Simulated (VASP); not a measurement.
# Band structure of PtS₂

PtS₂, trigonal, space group P3̄m1 (No. 164), with a = 3.556 Å and c = 5.111 Å. The bands below were computed with r²SCAN in VASP (7 × 7 × 5 k-points). Zero is the top of the valence band.

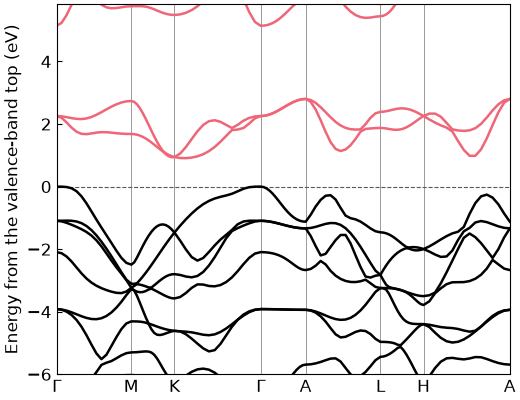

Along this path the valence-band top lies at Γ and the conduction-band bottom between K and Γ (about 13 % of the way from K). That makes an indirect gap of 0.91 eV. Vertical transitions start at 1.50 eV, between A and H (about 33 % of the way from A). No spin–orbit coupling is included, which for Pt changes the bands noticeably.

| point | highest filled (eV) | lowest empty (eV) | difference (eV) |
| --- | --- | --- | --- |
| Γ | 0.00 | 2.26 | 2.26 |
| M | −2.49 | 1.68 | 4.18 |
| K | −1.47 | 0.94 | 2.41 |
| A | −1.12 | 2.80 | 3.92 |
| L | −1.46 | 1.87 | 3.34 |
| H | −2.00 | 2.25 | 4.25 |

Run time: 2.5 min on 2 MPI ranks of AMD EPYC 9R14 (Zen 4), shared host (VASP, SCF and bands, r2SCAN+rVV10, PtS2, 3 atoms, k-mesh 7×7×5, cutoff 400 eV).
